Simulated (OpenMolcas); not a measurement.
# Re⁵⁺ among point charges: CASSCF and CASPT2 levels and susceptibility

Aim: the splitting of the states of Re⁵⁺ in the field of 8 point charges, its lowest levels with spin-orbit coupling and its magnetic susceptibility.

Method: state-averaged CASSCF and CASPT2, spin-orbit coupling by RASSI with atomic mean-field integrals. Code: OpenMolcas 26.06.

**1. The atom as given**

```
Species                           : Re⁵⁺ (rhenium, Z = 75, 70 electrons)
Basis                             : ANO-RCC-VTZP [8s7p5d3f2g1h], 104 functions
Scalar Hamiltonian                : DKH2, point nucleus
Inactive shells                   : 1s 2s 2p 3s 3p 3d 4s 4p 4d 4f 5s 5p
Active space                      : 2 electrons in 5 orbitals (5d)
Some configurations of this space : 5d²
Orbitals                          : optimised for each spin and parity, averaged over all roots
```

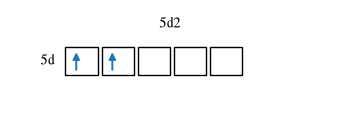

Outer shells as boxes.

The ion sits among 8 point charges of -1 e arranged as a cube (Oh), 2.22 Å from the ion.

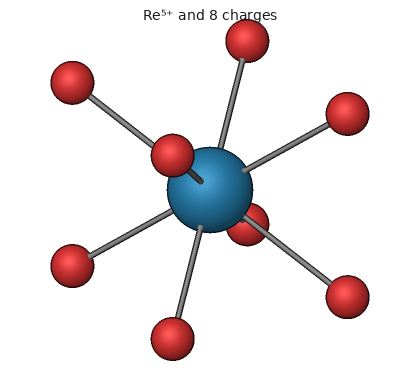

The ion and the point charges (red).

The work runs as a chain of OpenMolcas steps in one folder; each step below is one input file. Labels, J, g values, rates, χT and fits are worked out afterwards by a script from the matrices that RASSI stores. The input lists half of the charges; inversion (Group=XYZ) makes the rest.

**2. One- and two-electron integrals**

Input file a.inp:

```
&GATEWAY
Coord
1

Re 0.0 0.0 0.0
Basis=ANO-RCC-VTZP
Group=XYZ
NoMove
AngMom=0.0 0.0 0.0
AMFI
XField
4 Angstrom 0
1.281718 1.281718 1.281718 -1.000000
1.281718 1.281718 -1.281718 -1.000000
1.281718 -1.281718 1.281718 -1.000000
1.281718 -1.281718 -1.281718 -1.000000
&SEWARD
```

Command:

```bash
$ OMP_NUM_THREADS=1 MOLCAS_MEM=1689 MOLCAS_PROJECT=a pymolcas a.inp > a.log
```

What it wrote:

```text
Basis set label: RE.ANO-RCC...8S7P5D3F2G1H.

      Electronic valence basis set:
      ------------------
      Associated Effective Charge  75.000000 au
      Associated Actual Charge     75.000000 au
      Nuclear Model: Point charge

      Shell  nPrim  nBasis  Cartesian Spherical Contaminant
         s      24       8        X
         p      21       7        X
         d      15       5                 X
         f      11       3                 X
         g       4       2                 X
         h       2       1                 X
                  Relativistic Douglas-Kroll-Hess integrals:
                    - DKH order of Hamiltonian: 2
                    - DKH order of Properties : 0
                  Atomic mean-field integrals
```

**3. CASSCF: triplets of even parity, 10 roots**

Input file a.inp:

```
&RASSCF
FileOrb=start.orb
Symmetry=1
Spin=3
nActEl=2 0 0
Inactive=15 19
Ras2=5 0
CIRoot=10 10 1
SDav=10
CIMx=300
Iter=120 100
PrWF=0.3
OrbListing=Nothing
MaxOrb=0
>>> COPY $Project.JobIph JOB001
```

start.orb holds the contracted functions of the basis, ordered by shell, or the orbitals of the step before.

What it wrote, shortened:

```text
[...]
      Number of active orbitals                  5
[...]
      Spin quantum number                      1.0
[...]
      Active orbitals                            5   0
[...]
      Number of CSFs                            10
      Number of root(s) required                10
[...]
      Convergence after  8 iterations
[...]
      Natural orbitals and occupation numbers for root  1
      sym 1:  -0.000000  -0.000000   1.000000  -0.000000   1.000000
      Natural orbitals and occupation numbers for root  2
      sym 1:   0.546673   0.000000   0.453327   0.453327   0.546673
      Natural orbitals and occupation numbers for root  3
      sym 1:   0.293848   0.706152   0.293848  -0.000000   0.706152
::    RASSCF root number  1 Total energy: -16680.98371854
::    RASSCF root number  2 Total energy: -16680.97034511
::    RASSCF root number  3 Total energy: -16680.97034511
[...]
::    RASSCF root number  7 Total energy: -16680.96004144
::    RASSCF root number  8 Total energy: -16680.90734531
::    RASSCF root number  9 Total energy: -16680.90734531
::    RASSCF root number 10 Total energy: -16680.90734531
```

**4. CASSCF: singlets of even parity, 15 roots**

Input file a.inp:

```
&RASSCF
FileOrb=start.orb
Symmetry=1
Spin=1
nActEl=2 0 0
Inactive=15 19
Ras2=5 0
CIRoot=15 15 1
SDav=15
CIMx=300
Iter=120 100
PrWF=0.3
OrbListing=Nothing
MaxOrb=0
>>> COPY $Project.JobIph JOB002
```

Command:

```bash
$ OMP_NUM_THREADS=1 MOLCAS_MEM=1689 MOLCAS_PROJECT=a pymolcas a.inp > a.log
```

What it wrote, shortened:

```text
[...]
      Number of active orbitals                  5
[...]
      Spin quantum number                      0.0
[...]
      Active orbitals                            5   0
[...]
      Number of CSFs                            15
      Number of root(s) required                15
[...]
      Convergence after  7 iterations
[...]
      Natural orbitals and occupation numbers for root  1
      sym 1:   0.085809   0.008557   0.878536   0.148562   0.878536
      Natural orbitals and occupation numbers for root  2
      sym 1:   0.076143   0.153395   0.878536   0.013390   0.878536
      Natural orbitals and occupation numbers for root  3
      sym 1:   0.283679   0.716609   0.000010   0.281340   0.718362
::    RASSCF root number  1 Total energy: -16680.92417286
::    RASSCF root number  2 Total energy: -16680.92417286
::    RASSCF root number  3 Total energy: -16680.91322753
[...]
::    RASSCF root number 12 Total energy: -16680.88072402
::    RASSCF root number 13 Total energy: -16680.88072402
::    RASSCF root number 14 Total energy: -16680.88072402
::    RASSCF root number 15 Total energy: -16680.76382758
```

**5. State interaction with spin-orbit coupling**

Input file a.inp:

```
&RASSI
NrOfJobIphs=2 10 15
1 2 3 4 5 6 7 8 9 10
1 2 3 4 5 6 7 8 9 10 11 12 13 14 15
IphNames
JOB001
JOB002
EJob
SpinOrbit
DIPRint=1.0
SOCoupling=1000.0
Subsets=2
Property=9
'ANGMOM' 1 'ANGMOM' 2 'ANGMOM' 3 'MLTPL  1' 1 'MLTPL  1' 2 'MLTPL  1' 3
'AMFI' 1 'AMFI' 2 'AMFI' 3
SOProperty=3
'ANGMOM' 1 'ANGMOM' 2 'ANGMOM' 3
```

Command:

```bash
$ OMP_NUM_THREADS=1 MOLCAS_MEM=1689 MOLCAS_PROJECT=a pymolcas a.inp > a.log
```

What it wrote, shortened:

```text
SPIN-FREE ENERGIES:
  (Shifted by EMIN (a.u.) =     -16680.9837185414)
 SF State       Relative EMIN(au)   Rel lowest level(eV)    D:o, cm**(-1)      L_eff
     1             0.0000000000        0.0000000000              0.0000         3.0
     2             0.0133734295        0.3639095549           2935.1285         3.0
     3             0.0133734295        0.3639095549           2935.1285         3.0
     4             0.0133734295        0.3639095549           2935.1285         3.0
     5             0.0236771018        0.6442867619           5196.5232         3.0
     6             0.0236771018        0.6442867619           5196.5232         3.0
     7             0.0236771018        0.6442867619           5196.5232         3.0
    11             0.0595456767        1.6203204082          13068.7654         2.3
    12             0.0595456767        1.6203204082          13068.7654         2.3
    13             0.0704910127        1.9181581726          15470.9890         2.1
[...]
Eigenvalues of complex Hamiltonian:
   -----------------------------------
  (Shifted by EMIN (a.u.) =     -16680.9837185414)
 SO State       Relative EMIN(au)   Rel lowest level(eV)    D:o, cm**(-1)     J-value
     1            -0.0334594323        0.0000000001              0.0000         1.7
     2            -0.0334594323        0.0000000002              0.0000         1.8
     3            -0.0334594324        0.0000000000              0.0000         1.2
     4            -0.0273459914        0.1663552017           1341.7452         1.7
     5            -0.0273459915        0.1663552015           1341.7452         1.4
     6             0.0040968635        1.0219588727           8242.6542         2.4
     7             0.0062061567        1.0793556632           8705.5905         2.4
     8             0.0062061567        1.0793556635           8705.5905         2.4
     9             0.0062061567        1.0793556634           8705.5905         2.4
    10             0.0073844883        1.1114196995           8964.2044         2.1
    11             0.0073844883        1.1114196998           8964.2044         2.7
[...]
```

These steps took 8 s in all on 1 thread of Arm Neoverse V1, shared host.

States without spin-orbit coupling:

```
state  degeneracy  E (cm-1)  free-ion L (%)
  3A2           1         0         F (100)
  3T2           3      2935         F (100)
  3T1           3      5197          F (99)
   1E           2     13069          D (88)
  1T2           3     15471          D (96)
  3T1           3     16762          P (99)
  1A1           1     19750          G (99)
  1T1           3     20665         G (100)
   1E           2     22222          G (88)
  1T2           3     22605          G (96)
  1A1           1     48260          S (99)
```

With spin-orbit coupling:

```csv
E (cm-1),Degeneracy,Label,2S+1
0.0,3,T2,3
1342,2,E,3
8243,1,A2,3
8706,3,T2,3
8964,3,T1,3
14657,3,T2,3
15916,1,A1,3
15943,2,E,3
16421,3,T1,3
18588,1,A1,3
18980,2,E,1
19513,3,T2,1
22149,3,T1,3
28739,1,A1,1
28757,2,E,1
29434,3,T1,1
30155,3,T2,1
31880,2,E,1
31964,3,T2,1
58136,1,A1,1
```

Powder χT (cm³ K/mol): 0.04 at 2 K, 0.04 at 5 K, 0.04 at 10 K, 0.04 at 20 K, 0.05 at 50 K, 0.07 at 100 K, 0.09 at 150 K, 0.10 at 200 K, 0.12 at 250 K, 0.14 at 300 K.

A ligand-field fit to the states below 45000 cm-1 gives 10Dq = -2951 cm-1, B = 874 cm-1 and C = 3612 cm-1 (C/B = 4.13), with a deviation of 31 cm-1.

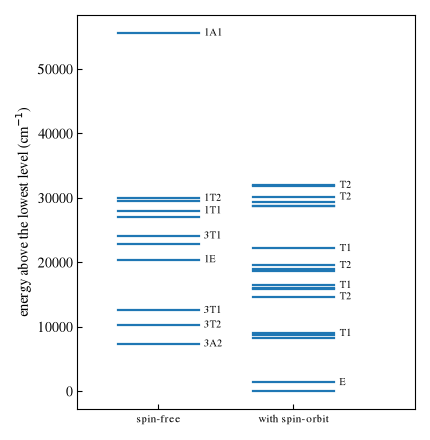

The states in the field without (left) and with (right) spin-orbit coupling.

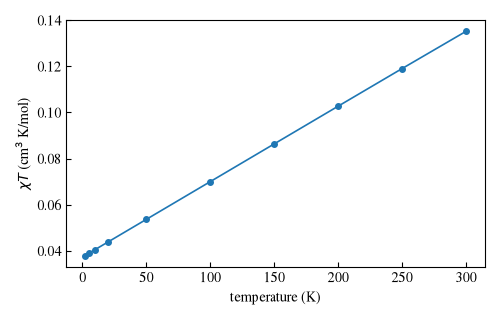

χT against temperature.

**6. CASPT2: IPEA 0.25, imaginary shift 0.1 (closed shells correlated: 5s 5p)**

Input file a.inp:

```
>>> COPY JOB001 $Project.JobIph
&CASPT2
Multistate=10 1 2 3 4 5 6 7 8 9 10
NoMult
Frozen=14 16
IPEA=0.25
Imaginary=0.1
MaxIter=60
WThr=0.0 0.3 0.05
PrWF=0.5
NoMix
>>> COPY JOB002 $Project.JobIph
&CASPT2
Multistate=15 1 2 3 4 5 6 7 8 9 10 11 12 13 14 15
NoMult
Frozen=14 16
IPEA=0.25
Imaginary=0.1
MaxIter=60
WThr=0.0 0.3 0.05
PrWF=0.5
NoMix
```

Command:

```bash
$ OMP_NUM_THREADS=1 MOLCAS_MEM=1689 MOLCAS_PROJECT=a pymolcas a.inp > a.log
```

What it wrote:

```text
Orbital specifications:
      -----------------------

      Symmetry species                           1   2
                                                ag  au
      Frozen orbitals                           14  16
      Inactive orbitals                          1   3
      Active orbitals                            5   0
      Secondary orbitals                        31  34
      Deleted orbitals                           0   0
      Number of basis functions                 51  53
Type of calculation                        SS-CASPT2
      Fock operator                              state-specific
      IPEA shift                                 0.25
      Real shift                                 0.00
      Imaginary shift                            0.10
      The input orbitals will be transformed to quasi-canonical
Reference energy:      -16680.9837185414
      E2 (Non-variational):      -0.2200214764
      Shift correction:          -0.0000587807
      E2 (Variational):          -0.2200802570
      Total energy:          -16681.2037987985
      Residual norm:              0.0000001229
      Reference weight:           0.96846
      Contributions to the CASPT2 correlation energy
      Active & Virtual Only:         -0.0038030998
      One Inactive Excited:          -0.0772456623
      Two Inactive Excited:          -0.1389727143
Reference energy:      -16680.9703451119
      E2 (Non-variational):      -0.2224652459
      Shift correction:          -0.0000623511
      E2 (Variational):          -0.2225275970
      Total energy:          -16681.1928727090
      Residual norm:              0.0000002750
      Reference weight:           0.96751
      Contributions to the CASPT2 correlation energy
      Active & Virtual Only:         -0.0042178053
      One Inactive Excited:          -0.0787871878
      Two Inactive Excited:          -0.1394602528
::    CASPT2 Root  1     Total energy: -16681.20379880
::    CASPT2 Root  2     Total energy: -16681.19287271
::    CASPT2 Root  3     Total energy: -16681.19250935
::    CASPT2 Root  4     Total energy: -16681.19226972
::    CASPT2 Root  5     Total energy: -16681.18209968
::    CASPT2 Root  6     Total energy: -16681.18106469
::    CASPT2 Root  7     Total energy: -16681.18127302
::    CASPT2 Root  8     Total energy: -16681.13628313
::    CASPT2 Root  9     Total energy: -16681.13631647
::    CASPT2 Root 10     Total energy: -16681.13634437
Orbital specifications:
      -----------------------

      Symmetry species                           1   2
                                                ag  au
      Frozen orbitals                           14  16
      Inactive orbitals                          1   3
      Active orbitals                            5   0
      Secondary orbitals                        31  34
      Deleted orbitals                           0   0
      Number of basis functions                 51  53
Type of calculation                        SS-CASPT2
      Fock operator                              state-specific
      IPEA shift                                 0.25
      Real shift                                 0.00
      Imaginary shift                            0.10
      The input orbitals will be transformed to quasi-canonical
Reference energy:      -16680.9241728647
      E2 (Non-variational):      -0.2323926403
      Shift correction:          -0.0001711962
      E2 (Variational):          -0.2325638365
      Total energy:          -16681.1567367012
      Residual norm:              0.0000005719
      Reference weight:           0.96085
      Contributions to the CASPT2 correlation energy
      Active & Virtual Only:         -0.0142708518
      One Inactive Excited:          -0.0752994285
      Two Inactive Excited:          -0.1428223600
Reference energy:      -16680.9241728647
      E2 (Non-variational):      -0.2323793630
      Shift correction:          -0.0001711855
      E2 (Variational):          -0.2325505485
      Total energy:          -16681.1567234132
      Residual norm:              0.0000005722
      Reference weight:           0.96086
      Contributions to the CASPT2 correlation energy
      Active & Virtual Only:         -0.0142708533
      One Inactive Excited:          -0.0752989129
      Two Inactive Excited:          -0.1428095968
::    CASPT2 Root  1     Total energy: -16681.15673670
::    CASPT2 Root  2     Total energy: -16681.15672341
::    CASPT2 Root  3     Total energy: -16681.14761448
::    CASPT2 Root  4     Total energy: -16681.14782534
::    CASPT2 Root  5     Total energy: -16681.14767348
::    CASPT2 Root  6     Total energy: -16681.12521684
::    CASPT2 Root  7     Total energy: -16681.12081236
::    CASPT2 Root  8     Total energy: -16681.12080678
::    CASPT2 Root  9     Total energy: -16681.11903930
::    CASPT2 Root 10     Total energy: -16681.11271325
::    CASPT2 Root 11     Total energy: -16681.11273815
::    CASPT2 Root 12     Total energy: -16681.11161948
::    CASPT2 Root 13     Total energy: -16681.11172669
::    CASPT2 Root 14     Total energy: -16681.11164398
::    CASPT2 Root 15     Total energy: -16681.01255230
```

This run took 8.4 s in all on 1 thread of Arm Neoverse V1, shared host.

SS-CASPT2: lowest energy less the reference's lowest, -0.2201 hartree; reference weights 0.958 to 0.968.

Spin-free states, with their symmetry labels:

| state | degeneracy | E (cm-1) | free-ion L (%) |
| --- | --- | --- | --- |
| 3A2 | 1 | 0 | F (100) |
| 3T2 | 3 | 2469 | F (100) |
| 3T1 | 3 | 4899 | F (99) |
| 1E | 2 | 10330 | D (88) |
| 1T2 | 3 | 12311 | D (96) |
| 3T1 | 3 | 14811 | P (99) |
| 1A1 | 1 | 17247 | G (99) |
| 1T1 | 3 | 18344 | G (100) |
| 1E | 2 | 19988 | G (88) |
| 1T2 | 3 | 20221 | G (96) |
| 1A1 | 1 | 41974 | S (99) |

With spin-orbit coupling:

```tsv
E (cm-1)	Degeneracy	Label	2S+1
0	3	T2	3
1180	2	E	3
8280	1	A2	3
8990	3	T2	3
9040	3	T1	3
14680	3	T2	3
14950	1	A1	3
15840	2	E	3
16330	3	T1	3
17240	2	E	1
17570	3	T2	1
17650	1	A1	3
20700	3	T1	3
27090	1	A1	1
27140	2	E	3
27860	3	T1	1
28330	3	T2	1
30160	3	T2	1
30300	2	E	1
52650	1	A1	1
```

Powder χT (cm³ K/mol): 0.05 at 2 K, 0.05 at 5 K, 0.05 at 10 K, 0.05 at 20 K, 0.06 at 50 K, 0.08 at 100 K, 0.10 at 150 K, 0.12 at 200 K, 0.14 at 250 K, 0.16 at 300 K.

**7. The methods side by side**

A. CASSCF
B. SS-CASPT2, IPEA 0.25, imaginary shift 0.1 (closed shells correlated: 5s 5p)

```csv
method,ground state,first state of that spin (cm-1),first gap with spin-orbit (cm-1),χT at 300 K
A,3A2,3T2 2935,1341.7,0.14
B,3A2,3T2 2469,1181.9,0.16
```

**8. What came out**

```
                                            quantity                                                                        value
                                              method  SS-CASPT2, IPEA 0.25, imaginary shift 0.1 (closed shells correlated: 5s 5p)
                              spin-free ground state                                              3A2, 1-fold in its orbital part
first state of the same spin within the active space                                                             3T2 at 2470 cm⁻¹
                                        lowest level                                                                    3-fold T2
                                          next level                                                                  1181.9 cm⁻¹
                                         χT at 300 K                                                               0.16 cm³ K/mol
                           effective moment at 300 K                                                                      1.12 μB
```

Cost by method:

```csv
method,time of its own steps,time with the reference
A. CASSCF,8 s,8 s
"B. SS-CASPT2, IPEA 0.25, imaginary shift 0.1, +5s 5p",8.4 s,16 s
```

Times are of one thread on a shared host.

The spin-free ground state (3A2) comes to 100 % from free-ion F terms and keeps the highest spin of the shell. χT at 300 K is 0.16, against 1.00 cm³ K/mol for the spin alone, so spin-orbit coupling lowers it. CASPT2 does not keep the components of a term degenerate, and the means are used. The field of point charges can differ much from that of real complexes. This is an electrostatic model: the charges have no orbitals.
